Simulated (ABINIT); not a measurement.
# Quasiparticle gap of InP (F-43m) in ABINIT, part 2 of 2

Wanted: ground state, empty states, screening and self-energy for InP (F-43m).

ABINIT 10.8.3; PBE and many-body steps on it, plane waves. Known limits of the many-body steps: not at the basis limit; mesh may overstate the screening; screening head approximate; coarse k mesh.

So far. Step 2 (Ground state): The gap is direct, at Γ. Step 3 (Bands along the symmetry lines): The gap is 0.660 eV, as in the run before at this level.

**4. Empty states on the mesh, 4×4×4 mesh, 242 bands**

Level of this step: DFT, PBE with spin-orbit coupling, plane waves, norm-conserving pseudopotentials (ABINIT).

The sums over transitions need many empty states on a uniform mesh; this step solves for them.

Input file run.abi:

```
acell 3*1.0 Angstrom
rprim 
  -0.000000000000 2.934350000000 2.934350000000
  2.934350000000 -0.000000000000 2.934350000000
  2.934350000000 2.934350000000 -0.000000000000
ntypat 2
znucl 49 15
natom 2
typat 1 2
xred 
  0.000000000000 0.000000000000 0.000000000000
  0.250000000000 0.250000000000 0.250000000000
pp_dirpath "pseudos"
pseudos "In.upf, P.upf"
ecut 33
nspinor 2
ngkpt 4 4 4
nshiftk 1
shiftk 0 0 0
kptopt 1
chksymbreak 0
iscf -2
irdden 1
istwfk *1
nband 242
nbdbuf 22
tolwfr 1e-09
nstep 60
prtvol 0
indata_prefix "in"
outdata_prefix "out"
tmpdata_prefix "tmp"
```

Run with:

```
> OMP_NUM_THREADS=1 mpirun -n 8 abinit run.abi > log
```

Numbers of over 12 decimals in the logs are rounded to 6 here.

What it wrote:

```text
.Version 10.8.3 of ABINIT. v10.8.2 released Aug 2026.

 Symmetries : space group F-4 3 m (#216); Bravais cF (face-center cubic)
[... echo of the input left out ...]
== DATASET  1 ==================================================================
-   mpi_nproc: 8, omp_nthreads: 1 (-1 if OMP is not activated)

--- !DatasetInfo
iteration_state: {dtset: 1, }
dimensions: {natom: 2, nkpt: 8, mband: 242, nsppol: 1, nspinor: 2, nspden: 1, mpw: 3119, }
cutoff_energies: {ecut:  33.0, pawecutdg:  -1.0, }
electrons: {nelect:   2.60000000E+01, charge:   0.00000000E+00, occopt:   1.00000000E+00, tsmear:   1.00000000E-02, }

 Real(R)+Recip(G) space primitive vectors, cartesian coordinates (Bohr,Bohr^-1):
 R(1)=  0.0000000  5.5451179  5.5451179  G(1)= -0.0901694  0.0901694  0.0901694
 R(2)=  5.5451179  0.0000000  5.5451179  G(2)=  0.0901694 -0.0901694  0.0901694
 R(3)=  5.5451179  5.5451179  0.0000000  G(3)=  0.0901694  0.0901694 -0.0901694
 Unit cell volume ucvol=  3.4100625E+02 bohr^3
 Angles (23,13,12)=  6.00000000E+01  6.00000000E+01  6.00000000E+01 degrees

 getcut: wavevector=  0.0000  0.0000  0.0000  ngfft=  45  45  45
         ecut(hartree)=     33.000   => boxcut(ratio)=   2.16973

--- Pseudopotential description ------------------------------------------------
- In Generated using ONCVPSP code by D. R. Hamann
- 49.00000  21.00000  180506                  znucl, zion, pspdat
12 -101130 2 -1 1986                          pspcod,pspxc,lmax,lloc,mmax
     nproj     2     4     2     0
     spin-orbit psp
        nprojso     4     4     0
  pspatm : epsatm=   33.78520267
         --- l  ekb(1:nproj) -->
             0   -0.549339    8.455817
             1    2.501599   -1.163416    0.002939   -0.000034
             2   -3.303827   -0.945305
  spin-orbit 1    0.465209   -0.119786    0.028195   -0.000743
  spin-orbit 2    0.049413    0.017065   -0.000103   -0.000031
 pspatm: atomic psp has been read  and splines computed

- P Generated using ONCVPSP code by D. R. Hamann
- 15.00000   5.00000  180423                  znucl, zion, pspdat
12 -101130 2 -1 1298                          pspcod,pspxc,lmax,lloc,mmax
     nproj     2     3     2     0
     spin-orbit psp
        nprojso     3     3     0
  pspatm : epsatm=    8.06211112
         --- l  ekb(1:nproj) -->
             0    1.052847    6.598958
             1    3.371810    0.885290    0.000254
[...]
spin-orbit 1    0.099751   -0.022775    0.007813
  spin-orbit 2    0.001367    0.000277   -0.000084
 pspatm: atomic psp has been read  and splines computed

--------------------------------------------------------------------------------

================================================================================
 prteigrs : about to open file out_EIG
 Non-SCF case, kpt    1 (  0.00000  0.00000  0.00000), residuals and eigenvalues=
  1.63E-10  2.21E-10  6.54E-10  8.14E-10  5.29E-10  6.83E-10  6.20E-10  9.20E-10
  6.89E-11  8.76E-11  4.38E-10  7.07E-10  4.90E-11  9.03E-10  8.22E-11  7.31E-11
  4.74E-10  7.57E-10  2.05E-10  2.74E-10  4.02E-10  6.47E-10  4.01E-11  3.73E-10
[...]
2.34E-07  5.72E-06
 -4.0439E+00 -4.0439E+00 -2.6881E+00 -2.6881E+00 -2.4438E+00 -2.4438E+00
 -2.4438E+00 -2.4438E+00 -3.5699E-01 -3.5699E-01 -3.5699E-01 -3.5699E-01
 -3.2820E-01 -3.2820E-01 -3.2451E-01 -3.2451E-01 -3.2451E-01 -3.2451E-01
[...]
3.1620E+00  3.1620E+00  3.1631E+00  3.1631E+00  3.1640E+00  3.1640E+00
  3.1640E+00  3.1640E+00  3.2230E+00  3.2230E+00  3.2379E+00  3.2379E+00
  3.2379E+00  3.2379E+00
 prteigrs : prtvol=0 or 1, do not print more k-points.

--- !ResultsGS
iteration_state: {dtset: 1, }
comment   : Summary of ground state results
lattice_vectors:
- [ -0.0000000,   5.5451179,   5.5451179, ]
- [  5.5451179,  -0.0000000,   5.5451179, ]
- [  5.5451179,   5.5451179,  -0.0000000, ]
lattice_lengths: [   7.84198,    7.84198,    7.84198, ]
lattice_angles: [ 60.000,  60.000,  60.000, ] # degrees, (23, 13, 12)
lattice_volume:   3.4100625E+02
convergence: {deltae:  0.000E+00, res2:  0.000E+00, residm:  9.992E-10, diffor:  0.000E+00, }
etotal    :  -2.06360492E+02
entropy   :   0.00000000E+00
fermie    :   1.82107001E-01
cartesian_stress_tensor: null
pressure_GPa: null
xred      :
- [  0.0000E+00,   0.0000E+00,   0.0000E+00, In]
- [  2.5000E-01,   2.5000E-01,   2.5000E-01,  P]
cartesian_forces: null
force_length_stats: {min: null, max: null, mean: null, }

 Integrated electronic density in atomic spheres:
 ------------------------------------------------
 Atom  Sphere_radius  Integrated_density
[...]
================================================================================

 ----iterations are completed or convergence reached----

 Mean square residual over all n,k,spin=   42.153E-11; max=  99.921E-11
 reduced coordinates (array xred) for    2 atoms
       0.000000000000      0.000000000000      0.000000000000
       0.250000000000      0.250000000000      0.250000000000

 cartesian coordinates (angstrom) at end:
    1      0.000000     0.000000     0.000000
    2      1.467175     1.467175     1.467175
 length scales=  1.889726125908  1.889726125908  1.889726125908 bohr
              =  1.000000000000  1.000000000000  1.000000000000 angstroms
 prteigrs : about to open file out_EIG
 Eigenvalues (hartree) for nkpt=   8  k points:
 kpt#   1, nband=242, wtk=  0.01563, kpt=  0.0000  0.0000  0.0000 (reduced coord)
[...]
3.16188    3.16188    3.16199    3.16199    3.16199    3.16199    3.16315    3.16315
   3.16403    3.16403    3.16403    3.16403    3.22297    3.22297    3.23786    3.23786
   3.23786    3.23786
 prteigrs : prtvol=0 or 1, do not print more k-points.

== END DATASET(S) ==============================================================
================================================================================

 -outvars: echo values of variables after computation  --------
            nband         242
             nkpt           8
          spgroup         216
 [... the other variables as echoed above ...]

 Calculation completed.
```

Elapsed: 62 s, on 8 MPI ranks of AMD EPYC 9R45, shared host; peak memory 0.95 GiB.

Numbers from this step:

| Item | Value |
| --- | --- |
| gap | 0.6604 eV |
| k of the valence top | 0, 0, 0 |
| k of the conduction bottom | 0, 0, 0 |
| least direct gap | 0.6604 eV |
| k points computed | 8 |
| lowest point of the top converged band, above the valence top | 80.1299 eV |

On this mesh the gap is 0.660 eV.

**5. Screening, 4×4×4 mesh, 220 bands, screening to 149.7 eV**

The RPA dielectric matrix is built and inverted for each q.

This step: RPA screening on PBE with spin-orbit coupling, plane waves, norm-conserving pseudopotentials.

run.abi, as its differences from that of step 4:

```diff
@@ -21,10 +21,11 @@
 chksymbreak 0
-iscf -2
-irdden 1
 istwfk *1
-nband 242
-nbdbuf 22
-tolwfr 1e-09
-nstep 60
-prtvol 0
+occopt 1
+irdwfk 1
+optdriver 3
+nband 220
+ecuteps 5.5
+inclvkb 0
+awtr 1
+symchi 1
 indata_prefix "in"
```

What it wrote:

```text
.Version 10.8.3 of ABINIT. v10.8.2 released Aug 2026.

 Symmetries : space group F-4 3 m (#216); Bravais cF (face-center cubic)
[... echo of the input left out ...]
== DATASET  1 ==================================================================
-   mpi_nproc: 8, omp_nthreads: 1 (-1 if OMP is not activated)

--- !DatasetInfo
iteration_state: {dtset: 1, }
dimensions: {natom: 2, nkpt: 8, mband: 220, nsppol: 1, nspinor: 2, nspden: 1, mpw: 3119, }
cutoff_energies: {ecut:  33.0, pawecutdg:  -1.0, }
electrons: {nelect:   2.60000000E+01, charge:   0.00000000E+00, occopt:   1.00000000E+00, tsmear:   1.00000000E-02, }

 SCREENING: Calculation of the susceptibility and dielectric matrices

 Based on a program developped by R.W. Godby, V. Olevano, G. Onida, and L. Reining.
 Incorporated in ABINIT by V. Olevano, G.-M. Rignanese, and M. Torrent.
.Using double precision arithmetic ; gwpc =  8

[... cell and pseudopotentials left out ...]
--------------------------------------------------------------------------------

 ==== K-mesh for the wavefunctions ====
 Number of points in the irreducible wedge :     8
[... list of points left out ...]
 Together with 24 symmetry operations and time-reversal symmetry
 yields    64 points in the full Brillouin Zone.

 ==== Q-mesh for the screening function ====
 Number of points in the irreducible wedge :     8
[... list of points left out ...]
 Together with 24 symmetry operations and time-reversal symmetry
 yields    64 points in the full Brillouin Zone.

 setmesh: FFT mesh size selected  =    30x   30x   30
          total number of points  =        27000

 vcoul_init : cutoff-mode = AUXILIARY_FUNCTION
 q-points for optical limit:   1
     1)      0.000010    0.000020    0.000030

- screening: taking advantage of time-reversal symmetry
- Maximum band index for partially occupied states nbvw = 26
- Remaining bands to be divided among processors   nbcw = 194
- Number of bands treated by each node ~24

 Number of electrons calculated from density =   26.0000; Expected =   26.0000
 average of density, n =  0.076245
 r_s =    1.4630
 omega_plasma =   26.6355 [eV]

 calculating chi0 at frequencies [eV] :
  1    0.000000E+00    0.000000E+00
  2    0.000000E+00    2.663552E+01

--------------------------------------------------------------------------------
  q-point number  1        q = ( 0.000000, 0.000000, 0.000000) [r.l.u.]
--------------------------------------------------------------------------------
[... chi0 elements left out ...]
 For q-point:  0.000010 0.000020 0.000030
  dielectric constant =  50.4601
  dielectric constant without local fields =  53.2585

  Average fulfillment of the sum rule on Im[epsilon] for q-point    1 :     62.80  [%]
[... wings left out ...]
  q-point number  2        q = ( 0.250000, 0.000000, 0.000000) [r.l.u.]
--------------------------------------------------------------------------------
[... chi0 elements left out ...]
  Average fulfillment of the sum rule on Im[epsilon] for q-point    2 :     75.16  [%]

 [... 6 further q-points ...]
```

Run time: 64 s. Hardware: 8 MPI ranks; peak memory 3.6 GiB; 8.5 min of CPU time.

Numbers from this step:

```yaml
eps_infinity_with_local_fields_on_this_mesh_along_the_program_s_q_direction: 50.46
the_same_without_local_fields: 53.26
plasma_frequency: 26.64 eV
plane_waves_in_the_screening_matrix: 181
```

Local fields lower ε∞ by 5 %. On a Γ-centred mesh this coarse the value itself is usually too large, while a short band sum pulls it down.

**6. Self-energy, 4×4×4 mesh, 220 bands, screening to 149.7 eV**

The self-energy is evaluated for the states that the input lists, and the levels follow from it, in one-shot runs by the linearised quasiparticle equation.

This step: G0W0 on PBE with spin-orbit coupling, plane waves, norm-conserving pseudopotentials.

run.abi, as its differences from that of step 5:

```diff
@@ -24,8 +24,15 @@
 irdwfk 1
-optdriver 3
+optdriver 4
 nband 220
+gwcalctyp 0
+ecutsigx 33
+symsigma 0
+nkptgw 1
+kptgw 
+  0.0000000000 0.0000000000 0.0000000000
+bdgw 
+  23 30
 ecuteps 5.5
-inclvkb 0
-awtr 1
-symchi 1
+irdscr 1
+ppmodel 1
 indata_prefix "in"
```

What it wrote:

```text
.Version 10.8.3 of ABINIT. v10.8.2 released Aug 2026.

 Symmetries : space group F-4 3 m (#216); Bravais cF (face-center cubic)
[... echo of the input left out ...]
== DATASET  1 ==================================================================
-   mpi_nproc: 8, omp_nthreads: 1 (-1 if OMP is not activated)

--- !DatasetInfo
iteration_state: {dtset: 1, }
dimensions: {natom: 2, nkpt: 8, mband: 220, nsppol: 1, nspinor: 2, nspden: 1, mpw: 3119, }
cutoff_energies: {ecut:  33.0, pawecutdg:  -1.0, }
electrons: {nelect:   2.60000000E+01, charge:   0.00000000E+00, occopt:   1.00000000E+00, tsmear:   1.00000000E-02, }

 SIGMA: Calculation of the GW corrections

 Based on a program developped by R.W. Godby, V. Olevano, G. Onida, and L. Reining.
 Incorporated in ABINIT by V. Olevano, G.-M. Rignanese, and M. Torrent.
.Using double precision arithmetic ; gwpc =  8

[... cell and pseudopotentials left out ...]
--------------------------------------------------------------------------------

 ==== K-mesh for the wavefunctions ====
 Number of points in the irreducible wedge :     8
[... list of points left out ...]
 Together with 24 symmetry operations and time-reversal symmetry
 yields    64 points in the full Brillouin Zone.

 ==== Q-mesh for screening function ====
 Number of points in the irreducible wedge :     8
[... list of points left out ...]
 Together with 24 symmetry operations and time-reversal symmetry
 yields    64 points in the full Brillouin Zone.

 vcoul_init : cutoff-mode = AUXILIARY_FUNCTION
 q-points for optical limit:   1
     1)      0.000010    0.000020    0.000030
 setmesh: FFT mesh size selected  =    45x   45x   45
          total number of points  =        91125

 Number of electrons calculated from density =   26.0000; Expected =   26.0000
 average of density, n =  0.076245
 r_s =    1.4630
 omega_plasma =   26.6355 [eV]

 === KS Band Gaps ===
  >>>> For spin  1
   Minimum direct gap =   0.6604 [eV], located at k-point      :   0.0000  0.0000  0.0000
   Fundamental gap    =   0.6604 [eV], Top of valence bands at :   0.0000  0.0000  0.0000
                                       Bottom of conduction at :   0.0000  0.0000  0.0000
 SIGMA fundamental parameters:
 PLASMON POLE MODEL  1
 number of plane-waves for SigmaX                 3119
 number of plane-waves for SigmaC and W            181
 number of plane-waves for wavefunctions          3119
 number of bands                                   220
 number of independent spin polarizations            1
 number of spinorial components                      2
 number of k-points in IBZ                           8
 number of q-points in IBZ                           8
 number of symmetry operations                      24
 number of k-points in BZ                           64
 number of q-points in BZ                           64
 number of frequencies for dSigma/dE                 9
 frequency step for dSigma/dE [eV]                0.25
 number of omega for Sigma on real axis              0
 max omega for Sigma on real axis  [eV]           0.00
 zcut for avoiding poles [eV]                     0.10

 EPSILON^-1 parameters (SCR file):
 dimension of the eps^-1 matrix on file            181
 dimension of the eps^-1 matrix used               181
 number of plane-waves for wavefunctions          3119
 number of bands                                   220
 number of q-points in IBZ                           8
 number of frequencies                               2
 number of real frequencies                          1
 number of imag frequencies                          1

 matrix elements of self-energy operator (all in [eV])

 Perturbative Calculation

--- !SelfEnergy_ee
iteration_state: {dtset: 1, }
kpoint     : [   0.000,    0.000,    0.000, ]
spin       : 1
KS_gap     :    0.660
QP_gap     :    1.318
Delta_QP_KS:    0.658
data: !SigmaeeData |
     Band     E0 <VxcDFT>   SigX SigC(E0)      Z dSigC/dE  Sig(E)    E-E0       E
       23   4.955 -12.879 -14.754   1.216   0.778  -0.285 -13.392  -0.513   4.442
       24   4.955 -12.879 -14.753   1.216   0.778  -0.285 -13.392  -0.513   4.443
       25   4.955 -12.879 -14.750   1.213   0.778  -0.285 -13.391  -0.512   4.443
       26   4.955 -12.879 -14.756   1.218   0.778  -0.285 -13.392  -0.513   4.442
       27   5.616 -11.724  -7.728  -3.814   0.793  -0.261 -11.579   0.145   5.760
       28   5.616 -11.724  -7.727  -3.814   0.793  -0.261 -11.579   0.145   5.760
       29   8.702 -10.852  -6.386  -4.159   0.798  -0.254 -10.607   0.245   8.947
       30   8.702 -10.852  -6.386  -4.159   0.798  -0.254 -10.607   0.245   8.947

== END DATASET(S) ==============================================================
================================================================================

 -outvars: echo values of variables after computation  --------
           etotal      0.0000000000E+00
            nband         220
             nkpt           8
          spgroup         216
 [... the other variables as echoed above ...]

 Calculation completed.
```

Elapsed: 39 s, on 8 MPI ranks; peak memory 2.5 GiB; 5.2 min of CPU time.

This step gave:

| Property | Result |
| --- | --- |
| G0W0 gap on the points computed | 1.317 eV |
| starting gap on the mesh | 0.6604 eV |
| k of the valence top | 0, 0, 0 |
| k of the conduction bottom | 0, 0, 0 |
| Z at the valence top | 0.778 |
| Z at the conduction bottom | 0.793 |
| least direct G0W0 gap on the computed points | 1.317 eV |

The gap on the mesh goes from 0.66 eV to 1.32 eV, a correction of +0.66 eV.

Limits: finite bands, cutoff and mesh; screening head approximate; coarse k mesh. v1 is the top filled band, c1 the lowest empty one. Levels before and after the correction, in eV, zero at the valence-band top of each column:

|  | conduction bottom | valence top |
| --- | --- | --- |
| Kohn-Sham | 0.66 | 0.00 |
| G0W0 | 1.32 | 0.00 |

```csv
,level,energy (eV)
Kohn-Sham,Γ v4-v1,0.000
Kohn-Sham,Γ c1-c2,0.660
Kohn-Sham,Γ c3-c4,3.746
G0W0,Γ v4-v1,-0.001
G0W0,Γ c1-c2,1.317
G0W0,Γ c3-c4,4.504
```

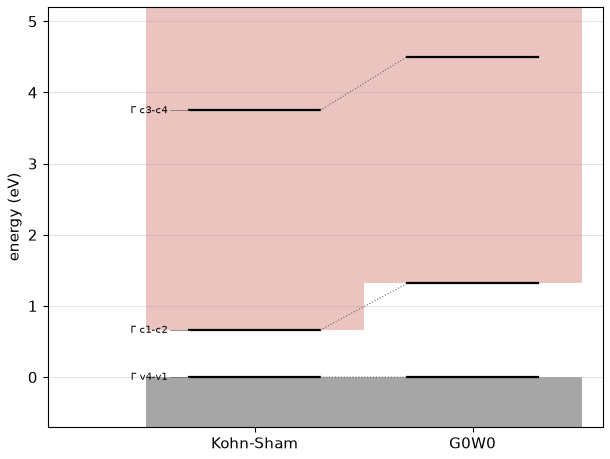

Levels before and after the correction. Shaded: valence and conduction bands.

**7. Where the time went**

Times are wall times on 8 MPI ranks of AMD EPYC 9R45, shared host, good to a factor of about two.

```csv
step,time,share,memory (GiB)
ground state,17 s,9 %,0.74
bands along the symmetry lines,16 s,8 %,0.69
empty states on the mesh,62 s,31 %,0.95
screening,64 s,32 %,3.6
self-energy,39 s,20 %,2.5
```

**8. What came out**

* PBE gap: 0.66 eV, direct
* G0W0 gap on the mesh: 1.32 eV
* GW settings: 4×4×4 mesh, 220 bands, screening to 149.7 eV, Godby-Needs plasmon pole
* known limits: not at the basis limit; mesh may overstate the screening; screening head approximate; coarse k mesh

G0W0 moves the gap on the mesh from 0.66 eV to 1.32 eV (+0.66 eV), with Z of 0.78 and 0.79 at the edges. Local fields lower the RPA ε∞ on this mesh from 53.26 to 50.46; a Γ-centred mesh this coarse tends to raise both, most where the direct gap is narrow, while a short band sum lowers them. Only 1 of the mesh's irreducible points was corrected, so a valley elsewhere could overtake. Bands and cutoff are finite, so the gap is not at the basis limit. The miss can reach some tenths of an eV and take either sign; the mesh is an error of its own. In the G0W0 run levels were corrected at 1 k point alone, so a gap called «on the mesh» is the least over those, and an edge elsewhere would be missed. The 4×4×4 mesh is coarse for this cell, which bears on the long-range parts of exchange and screening. The RPA ε∞ on this mesh reaches over 25; with a narrow direct gap a coarse mesh can overstate it, and the correction is then too small. The long-wavelength limit of the screening leaves out the non-local commutator, which shifts ε∞.

[Paths, hosts, dates, memory and timing lines, banners, echoed tables and standing remarks are left out of the program output.]

[Logs are printed without paths, hosts, clocks, repeated set-up lines and the standing remarks that a program may print on its own settings, such as how far it seeks lower states.]

[Runs of the session that timed out or met a known fault of the program may be left out.]

[Hosts, paths, dates, database ids (printed as entryN), source tags and the programs' standing remarks are cut or masked in the printed files.]

[G0W0 gaps are taken among the corrected bands and points alone; a level outside them can change the order at an edge.]

[Where the unnamed code stands beside ABINIT at settings called matched, ABINIT's density can come from a denser mesh and the files from another edition; pairs whose starting gaps differed by over 0.03 eV were left out, so agreement reads better than it is.]
